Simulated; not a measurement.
# Hf5Ge3 (P6_3/mcm): relaxation for a chemical potential

A reference phase for chemical potentials: Hf5Ge3 (P6_3/mcm).

Method: plane-wave PAW DFT, PBEsol; relaxation of a reference phase for chemical potentials; PAW set soft_1.

## Step 1: Set-up

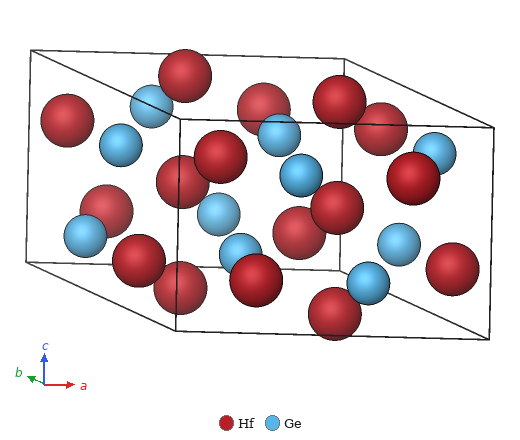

The starting structure, seen slightly off an axis (hafnium red, germanium blue). Some periodic images of atoms are drawn too.

## Step 2: Reference phase

Lattice and positions are set free, within the symmetry that the program keeps.

File pbesol/input.yaml:

```yaml
crystal:
  lattice:
    - [7.941686, 0.0, 0.0]
    - [-3.970843, 6.8777019, 0.0]
    - [0.0, 0.0, 5.526277]
  atoms:
    - { symbol: Hf, position: [0.33333333, 0.66666667, 0.0] }
    - { symbol: Hf, position: [0.66666667, 0.33333333, 0.5] }
    - { symbol: Hf, position: [0.66666667, 0.33333333, 0.0] }
    - { symbol: Hf, position: [0.33333333, 0.66666667, 0.5] }
    - { symbol: Hf, position: [0.25307803, 0.0, 0.25] }
    - { symbol: Hf, position: [0.25307803, 0.25307803, 0.75] }
    - { symbol: Hf, position: [0.0, 0.74692197, 0.75] }
    - { symbol: Hf, position: [0.0, 0.25307803, 0.25] }
    - { symbol: Hf, position: [0.74692197, 0.74692197, 0.25] }
    - { symbol: Hf, position: [0.74692197, 0.0, 0.75] }
    - { symbol: Ge, position: [0.61077276, 0.0, 0.25] }
    - { symbol: Ge, position: [0.61077276, 0.61077276, 0.75] }
    - { symbol: Ge, position: [0.0, 0.38922724, 0.75] }
    - { symbol: Ge, position: [0.0, 0.61077276, 0.25] }
    - { symbol: Ge, position: [0.38922724, 0.38922724, 0.25] }
    - { symbol: Ge, position: [0.38922724, 0.0, 0.75] }
basis:
  ecutwfc: 420
  xc_grid: 2
hamiltonian:
  xc: pbesol
  pseudopotentials: { kind: paw, paw: { folder: soft_1 }, xc_functional: pbe }
kpoints:
  mp_grid: { grid: [6, 6, 7] }
scf:
  occupations: { method: fermi_dirac, width: 0.05 }
  max_iter: 150
output:
  forces: true
  stress: true
relax:
  f_tol: 0.01
  max_steps: 60
  cell: {}
checkpoint:
  write: "../pbesol.run"
  compress: false
  write_wavefunctions: false
  write_every: 100000
```

Started as:

```
dft run input.yaml --threads 4 --pin off --max-ram 6594MiB --backend cpu --events-out ev --progress --plain --runs-dir out
```

Numbers of over 12 decimals in the logs are rounded to 6 here.

The program printed:

```text
[... repeated set-up lines and file paths are left out, and long positions are rounded to six places ...]
Engine: dft, aarch64-unknown-linux-gnu
Pseudopotentials: kind: paw
Pseudopotential: Hf, paw, valence charge 26, recommended cutoff 420 eV (normal), soft_1/Hf.paw
Pseudopotential: Ge, paw, valence charge 14, recommended cutoff 420 eV (normal), soft_1/Ge.paw
Functional definition: PBEsol
  exchange = pbesol_x
  correlation = pbesol_c
Crystal: 16 atoms, lattice volume = 301.848 Å³
Basis set: ecut = 420 eV, 5893 PW (Γ), exchange–correlation on 108×108×80 points (8 copies of the dense FFT grid, shifted against one another)
Bands: 207, of which v1, the nominal top of the filled ones, is band 172 counted from 1 (171 counted from 0)
Symmetry: 24 space group operations
Space group: P63/mcm (ITA 193), of the structure as read, at distance tolerance 6.7e-5 Å
k-points: 28 of 252
Non-local potential: Hf, projectors of the file, l = 0: 3, l = 1: 2, l = 2: 2, l = 3: 3
Non-local potential: Ge, projectors of the file, l = 0: 2, l = 1: 2, l = 2: 3, l = 3: 1
PAW form: soft (Blöchl's): semilocal exchange-correlation on the pseudo side does not see the compensation charge
PAW frozen core: Hf, regenerated for the run's functional, and the local potential with it (the file was generated under x = pbe(κ = 0.804, μ = 0.219515), c = pbe(β = 0.066725))
PAW frozen core: Ge, regenerated for the run's functional, and the local potential with it (the file was generated under x = pbe(κ = 0.804, μ = 0.219515), c = pbe(β = 0.066725))
PAW one-centre angular grid: Hf, 590 points (default); XC on 64 Gauss nodes
PAW one-centre angular grid: Ge, 590 points (default); XC on 64 Gauss nodes
Initial density: superposition of atomic densities (chi_scale 0.1, normalization cell, long waves kept (reshape's long-wave potential 0.06 eV rms))
Initial wavefunctions: pseudopotential atomic-orbital guess
Functional: x = pbesol(κ = 0.804, μ = 0.123457), c = pbesol(β = 0.046)
SCF iter   1: F=—  HF=-181525.999279 eV  |F-HF|=—  |Δ(HF+E_count)|=         —  Δρ=5.60e-2  dr2=1.59e1  ethr=3.10e-3  ⟨swp⟩=5.5  Hψ=17994  notcnv=0  defer=161
preconditioner: auto → Kerker (q_TF=auto, 2.788 Å⁻¹)  [metal: Δε(μ)=0.030 eV  Ē_g=18.397 eV  σ=0.050 eV  W_gap=0.15  n_scr=124 (ndim 8)  ℏωp=38.5 eV  f_vac=0.000  D(μ)=6.23/eV (n_scr^D=32)]
SCF iter   2: F=—  HF=-181522.517251 eV  |F-HF|=—  |Δ(HF+E_count)|=    3.48e0  Δρ=3.05e-2  dr2=4.50e0  ethr=3.10e-3  ⟨swp⟩=2.0  Hψ=10741  notcnv=0  defer=626
SCF iter   3: F=—  HF=-181521.294593 eV  |F-HF|=—  |Δ(HF+E_count)|=    1.22e0  Δρ=1.36e-2  dr2=7.99e-1  ethr=1.31e-3  ⟨swp⟩=2.2  Hψ=9227  notcnv=0  defer=627
SCF iter   4: F=—  HF=-181520.993622 eV  |F-HF|=—  |Δ(HF+E_count)|=   3.01e-1  Δρ=4.57e-3  dr2=1.12e-1  ethr=2.32e-4  ⟨swp⟩=2.7  Hψ=10597  notcnv=0  defer=622
SCF iter   5: F=—  HF=-181520.995790 eV  |F-HF|=—  |Δ(HF+E_count)|=   2.17e-3  Δρ=2.06e-3  dr2=1.76e-2  ethr=3.26e-5  ⟨swp⟩=2.1  Hψ=9905  notcnv=0  defer=622
SCF iter   6: F=—  HF=-181520.979477 eV  |F-HF|=—  |Δ(HF+E_count)|=   1.63e-2  Δρ=8.56e-4  dr2=3.01e-3  ethr=5.12e-6  ⟨swp⟩=3.0  Hψ=10550  notcnv=0  defer=622
SCF iter   7: F=—  HF=-181520.979239 eV  |F-HF|=—  |Δ(HF+E_count)|=   2.38e-4  Δρ=4.14e-4  dr2=8.22e-4  ethr=8.75e-7  ⟨swp⟩=2.0  Hψ=9846  notcnv=0  defer=622
SCF iter   8: F=—  HF=-181520.979068 eV  |F-HF|=—  |Δ(HF+E_count)|=   1.72e-4  Δρ=2.24e-4  dr2=2.96e-4  ethr=2.39e-7  ⟨swp⟩=2.0  Hψ=9999  notcnv=0  defer=622
SCF iter   9: F=—  HF=-181520.979004 eV  |F-HF|=—  |Δ(HF+E_count)|=   6.36e-5  Δρ=7.81e-5  dr2=3.02e-5  ethr=8.61e-8  ⟨swp⟩=2.0  Hψ=8042  notcnv=0  defer=622
SCF iter  10: F=—  HF=-181520.979020 eV  |F-HF|=—  |Δ(HF+E_count)|=   1.57e-5  Δρ=2.83e-5  dr2=6.83e-6  ethr=8.77e-9  ⟨swp⟩=2.0  Hψ=9045  notcnv=0  defer=622
SCF iter  11: F=—  HF=-181520.979019 eV  |F-HF|=—  |Δ(HF+E_count)|=   6.73e-7  Δρ=1.17e-5  dr2=1.28e-6  ethr=1.98e-9  ⟨swp⟩=2.4  Hψ=8902  notcnv=0  defer=622
SCF iter  12: F=—  HF=-181520.979019 eV  |F-HF|=—  |Δ(HF+E_count)|=   2.61e-7  Δρ=5.02e-6  dr2=1.26e-7  ethr=3.72e-10  ⟨swp⟩=2.2  Hψ=9203  notcnv=0  defer=622
SCF iter  13: F=-181520.979018 eV  HF=-181520.979019 eV  |F-HF|=5.41e-8  |Δ(HF+E_count)|=   1.08e-7  Δρ=2.39e-6  dr2=5.28e-8  ethr=2.91e-11  ⟨swp⟩=6.2  Hψ=26239  notcnv=0
SCF 1 converged in 13 iterations: F = -181520.979018 eV  dr2 = 5.28e-8
  greatest PAW one-centre occupation: 0.998 electrons in one spin orbital (limit 2), on the Ge atom at site 15 (counted from 0), in its partial waves of l = 2
relax step   1: F+E_penalty+E_count = -181520.97901849 eV  Δ(F+E_penalty+E_count) = +0.000e0 eV  max|allowed force component| = 3.889e-2 eV/Å  Δτ_max = 0.0000 Å  P = -2.045 GPa  Ω = 301.848 Å³  (13 SCF iters, dr2 threshold 1.00e-7 eV, accepted)
[... the SCF cycles and remarks between the steps are left out from here to the last step ...]
relax step   2: F+E_penalty+E_count = -181520.79123341 eV  Δ(F+E_penalty+E_count) = +1.878e-1 eV  max|allowed force component| = 2.588e-1 eV/Å  Δτ_max = 0.0547 Å  P = +5.614 GPa  Ω = 286.015 Å³  energy of the carried Pulay correction = +5.038e-3 eV  (10 SCF iters, dr2 threshold 1.60e-6 eV, rejected (line search))
relax step   3: F+E_penalty+E_count = -181521.01236256 eV  Δ(F+E_penalty+E_count) = -3.334e-2 eV  max|allowed force component| = 6.860e-3 eV/Å  Δτ_max = 0.0108 Å  P = -0.143 GPa  Ω = 297.550 Å³  energy of the carried Pulay correction = +1.341e-3 eV  (13 SCF iters, accepted)
relax step   4: F+E_penalty+E_count = -181521.01263475 eV  Δ(F+E_penalty+E_count) = -2.722e-4 eV  max|allowed force component| = 1.031e-3 eV/Å  Δτ_max = 0.0014 Å  P = +0.000 GPa  Ω = 297.233 Å³  energy of the carried Pulay correction = +1.441e-3 eV  (7 SCF iters, dr2 threshold 5.78e-8 eV, accepted)
Initial wavefunctions: pseudopotential atomic-orbital guess (no wavefunctions were taken with the density)
iter 1 solved again at ethr=9.97e-9 eV; its pass at ethr=3.10e-3 eV (dr2=3.43e-5 eV) is discarded
SCF iter   1: F=—  HF=-181521.011205 eV  |F-HF|=—  |Δ(HF+E_count)|=         —  Δρ=1.56e-5  dr2=1.28e-7  ethr=9.97e-9  ⟨swp⟩=6.0  Hψ=44802  notcnv=0
SCF iter   2: F=—  HF=-181521.011189 eV  |F-HF|=—  |Δ(HF+E_count)|=   1.58e-5  Δρ=1.42e-5  dr2=3.37e-7  ethr=3.72e-11  ⟨swp⟩=5.1  Hψ=18738  notcnv=0
SCF iter   3: F=—  HF=-181521.011189 eV  |F-HF|=—  |Δ(HF+E_count)|=   8.96e-8  Δρ=7.29e-6  dr2=8.15e-8  ethr=3.72e-11  ⟨swp⟩=2.6  Hψ=10836  notcnv=0
SCF iter   4: F=—  HF=-181521.011189 eV  |F-HF|=—  |Δ(HF+E_count)|=   2.00e-8  Δρ=1.86e-6  dr2=9.87e-9  ethr=2.37e-11  ⟨swp⟩=2.0  Hψ=9455  notcnv=0
SCF iter   5: F=—  HF=-181521.011189 eV  |F-HF|=—  |Δ(HF+E_count)|=   5.15e-9  Δρ=5.65e-7  dr2=2.32e-9  ethr=2.87e-12  ⟨swp⟩=2.2  Hψ=10510  notcnv=0
SCF iter   6: F=—  HF=-181521.011189 eV  |F-HF|=—  |Δ(HF+E_count)|=  2.04e-10  Δρ=2.60e-7  dr2=6.74e-10  ethr=1.00e-12  ⟨swp⟩=2.1  Hψ=10612  notcnv=0
SCF iter   7: F=-181521.011189 eV  HF=-181521.011189 eV  |F-HF|=3.20e-10  |Δ(HF+E_count)|=  1.75e-10  Δρ=1.53e-7  dr2=1.58e-10  ethr=1.00e-12  ⟨swp⟩=8.4  Hψ=33314  notcnv=0
SCF 5 converged in 7 iterations: F = -181521.011189 eV  dr2 = 1.58e-10
relax step   5: F+E_penalty+E_count = -181521.01118935 eV  Δ(F+E_penalty+E_count) = +1.445e-3 eV  max|allowed force component| = 1.044e-3 eV/Å  Δτ_max = 0.0000 Å  P = -0.001 GPa  Ω = 297.233 Å³  stress off target by 2.79e-2 GPa  SCF on the basis re-selected at this cell (its energy is not comparable with the rows above)  (7 SCF iters)
basis re-selected at this cell: Δ(F+E_penalty+E_count) = +1.445e-3 eV, ΔP = -0.001 GPa vs the last step (what re-selecting the basis moved, of the pressure what is left beyond the Pulay correction that the steps carried, after the strain that the cell walked [...]
SCF converged after 7 iterations
Free energy (F): -181521.011189 eV
Harris-Foulkes:  -181521.011189 eV  (|F-HF|=3.20e-10)
Internal energy: -181520.940649 eV  (E = F + TS)
E sigma→0 (E₀):  -181520.975919 eV
Entropy (-TS):   -0.070540 eV (-4.409 meV/atom)
Fermi energy:    17.879184 eV
--- Per-component energies (eV) ---
  E_band       = -242.008068
  E_kinetic    = 4668.425987
  E_local      = -73608.998591  (includes V_loc(G=0)·N_el)
  E_nonlocal   = 1974.038931
  E_hartree    = 36021.257776
  E_xc         = -3084.044344
  E_vxc        = -2953.448422  (∫ρ·V_xc dr)
  E_paw        = -87595.564233  (= ΣΔE_a)
  E_vpaw       = -2364.542590  (= ΣTr[D̂ρ^β])
  E_aug_tail   = 0.001201  (compensation charges beyond the density's cutoff)
  E_ewald      = -59914.075565
  E_core_change = 18.018188  (= ΣΔE_core)
  E_smearing   = -0.070540  (= −TS)
  E_closure    = -0.000000  (closes the sum)
  Σ components = -181521.011189   (vs F -181521.011189, Δ=0.00e0)
--- Forces (eV/Å), atoms counted from 1 ---
  atom   1  Hf     0.00000000    -0.00000000    -0.00000000
  atom   2  Hf     0.00000000     0.00000000     0.00000000
  atom   3  Hf     0.00000000     0.00000000     0.00000000
  atom   4  Hf     0.00000000    -0.00000000     0.00000000
  atom   5  Hf     0.00104441    -0.00000000    -0.00000000
  atom   6  Hf     0.00052220     0.00090448     0.00000000
  atom   7  Hf     0.00052220    -0.00090448     0.00000000
  atom   8  Hf    -0.00052220     0.00090448     0.00000000
  atom   9  Hf    -0.00052220    -0.00090448     0.00000000
  atom  10  Hf    -0.00104441     0.00000000     0.00000000
  atom  11  Ge    -0.00056280     0.00000000     0.00000000
  atom  12  Ge    -0.00028140    -0.00048740    -0.00000000
  atom  13  Ge    -0.00028140     0.00048740    -0.00000000
  atom  14  Ge     0.00028140    -0.00048740     0.00000000
  atom  15  Ge     0.00028140     0.00048740     0.00000000
  atom  16  Ge     0.00056280     0.00000000    -0.00000000
  max |Σ_I F_I| component: 3.12e-17 eV/Å
--- Stress (GPa, compression-positive) ---
        0.013075       0.000000       0.000000
       -0.000000       0.013075       0.000000
        0.000000       0.000000      -0.027911
  P = ⅓ Tr σ = -0.0006 GPa (-0.006 kbar)
--- Relaxed structure (4 steps of the walk, 3 accepted, 1 SCFs on fresh bases) ---
  F+E_penalty+E_count = -181521.01118935 eV   max|allowed force component| = 1.044e-3 eV/Å   (the final SCF, on the basis selected at the relaxed cell)
  cell:  # Å, volume = 297.2328 Å³
    - [7.905802, 0, 1.5943993893744927e-18]
    - [-3.952901, 6.846626, -7.971996946872464e-19]
    - [1.109473810245748e-18, 0.0, 5.491287]
  atoms:
    - { symbol: Hf, position: [0.333333, 0.666667, 0] }
    - { symbol: Hf, position: [0.666667, 0.333333, 0.5] }
    - { symbol: Hf, position: [0.666667, 0.333333, 0.0] }
    - { symbol: Hf, position: [0.333333, 0.666667, 0.5] }
    - { symbol: Hf, position: [0.251540, 0, 0.25] }
    - { symbol: Hf, position: [0.251540, 0.251540, 0.750000] }
    - { symbol: Hf, position: [5.540589874458331e-17, 0.748460, 0.750000] }
    - { symbol: Hf, position: [-2.779065977785375e-17, 0.251540, 0.25] }
    - { symbol: Hf, position: [0.748460, 0.748460, 0.25] }
    - { symbol: Hf, position: [0.748460, 0, 0.750000] }
    - { symbol: Ge, position: [0.609842, 0, 0.25] }
    - { symbol: Ge, position: [0.609842, 0.609842, 0.750000] }
    - { symbol: Ge, position: [-2.7860828102303433e-17, 0.390158, 0.750000] }
    - { symbol: Ge, position: [-5.554623539348267e-17, 0.609842, 0.25] }
    - { symbol: Ge, position: [0.390158, 0.390158, 0.25] }
    - { symbol: Ge, position: [0.390158, 0, 0.750000] }
```

It took 2.9 min on 4 threads of Arm Neoverse V2, shared host; peak memory 2.2 GiB; 11 min of CPU time.

The steps of the relaxation:

```
step  energy less that of the first step (eV)  largest force component (eV/Å)  pressure (GPa)  volume (Å³)
   1                                   0.0000                          0.0389           -2.05       301.85
   2                                   0.1878                          0.2588            5.61       286.01
   3                                  -0.0333                          0.0069           -0.14       297.55
   4                                  -0.0336                          0.0010            0.00       297.23
  5*                                  -0.0322                          0.0010            0.00       297.23
```

Relaxation steps marked * repeat the geometry before them on a plane-wave basis chosen anew for their cell, so energy and pressure can jump there. Relaxation step 2 was tried and not accepted.

Forces are held to the 24 operations that the run works with; a distortion that breaks them can't arise in this run.

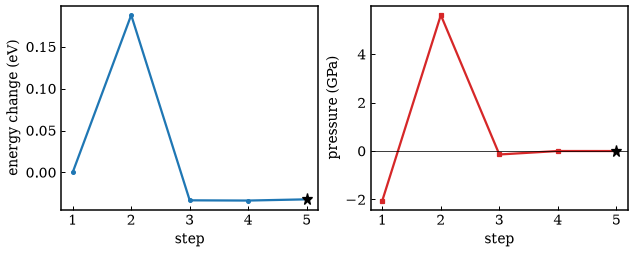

Energy and pressure along the relaxation. Stars mark steps on a basis chosen anew.

```
conventional cell, symmetrised  before  after  change
                         a (Å)   7.942  7.906  -0.5 %
                         b (Å)   7.942  7.906  -0.5 %
                         c (Å)   5.526  5.491  -0.6 %
              volume (Å³/atom)   18.87  18.58  -1.5 %
```

The atoms that moved most (Å, as changes of fractional coordinates times the final cell):

```
atom      dx      dy     dz  length
 Hf9   0.006   0.011  0.000   0.012
 Hf7  -0.006   0.011  0.000   0.012
Hf10   0.012   0.000  0.000   0.012
 Hf6  -0.006  -0.011  0.000   0.012
 Hf8   0.006  -0.011  0.000   0.012
 Hf5  -0.012   0.000  0.000   0.012
Ge16   0.007   0.000  0.000   0.007
Ge13  -0.004   0.006  0.000   0.007
```

The relaxed structure:

```
Hf Ge
1.0
     7.90580    0.00000    0.00000
    -3.95290    6.84663    0.00000
     0.00000    0.00000    5.49129
Hf Ge
10 6
Cartesian
  0.0000 4.5644 0.0000
  3.9529 2.2822 2.7456
  3.9529 2.2822 0.0000
  0.0000 4.5644 2.7456
  1.9886 0.0000 1.3728
  0.9943 1.7222 4.1185
  -2.9586 5.1244 4.1185
  -0.9943 1.7222 1.3728
  2.9586 5.1244 1.3728
  5.9172 0.0000 4.1185
  4.8213 0.0000 1.3728
  2.4106 4.1754 4.1185
  -1.5423 2.6713 4.1185
  -2.4106 4.1754 1.3728
  1.5423 2.6713 1.3728
  3.0845 0.0000 4.1185
```

This step gave:

- energy per atom on the program's zero: -11345.0610 eV

The relaxation ends with a largest force component of 0.0010 eV/Å and a pressure of 0.00 GPa.

## Step 3: Outcome

```json
{
 "formation energy from Hf (hcp) and Ge (diamond)": "-0.745 eV/atom",
 "volume per atom, start and end": "18.87 and 18.58 Å³",
 "cell vectors at the end, lengths": "7.906, 7.906, 5.491 Å"
}
```

**Reading.** The cell shrank by 1.5 % in volume. From the first step to the last the energy fell by 0.032 eV, across changes of basis, and the largest move was 0.012 Å (Hf9 and 5 other atoms alike). The energy per atom is on the program's own zero and has a meaning only in differences between runs alike.

[Logs are printed without paths, hosts, clocks, repeated set-up lines and the standing remarks that a program may print on its own settings, such as how far it seeks lower states.]

[Elemental Th, Pa, Ac and Ra were run at their measured lattice, without relaxation.]

[Hosts, paths, dates, database ids (printed as entryN), source tags and the programs' standing remarks are cut or masked in the printed files.]
